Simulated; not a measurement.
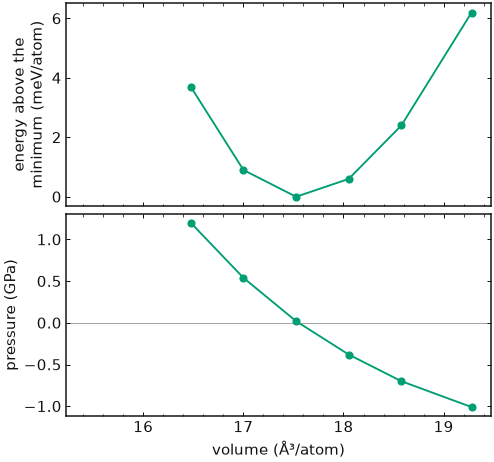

The plot gives the computed energy above the minimum and pressure against volume for KClO₄, space group F-43m (No. 216).

Cell as given: a = 5.298 Å, b = 5.298 Å, c = 5.298 Å, α = 60.00°, β = 60.00°, γ = 60.00°; 6 atoms.

How it was computed, with an electronic-structure code: third-order Birch-Murnaghan fit to density functional energies at scaled volumes of the given relaxed cell, shape and atoms relaxed at each volume (as far as symmetry leaves them free); energies count from the fitted minimum; plane waves with PAW datasets, Γ-centred k mesh. Level: PBEsol, no spin polarisation.

- wave cutoff: 420 eV
- k mesh: 6×6×6
- occupations: Gaussian
- smearing width: 0.02 eV

The points at volume 15.423 Å³/atom and 15.949 Å³/atom are left out of the plot. What values does the calculation give there?

```
volume (Å³/atom)  energy above the minimum (meV/atom)  pressure (GPa)
          15.423                                 17.3            3.10
          15.949                                  9.0            2.04
```

Limits of the calculation: xc potential rough in thin density.

Wall time of the runs with 6 atoms in the input, where recorded: PBEsol relaxation (7 runs), 16 to 18 s each; PBEsol cell relaxation, 27 s. They ran on one thread of Arm Neoverse V2. Each time covers all that its run computed. The hosts were shared with other jobs. The program was a development build.
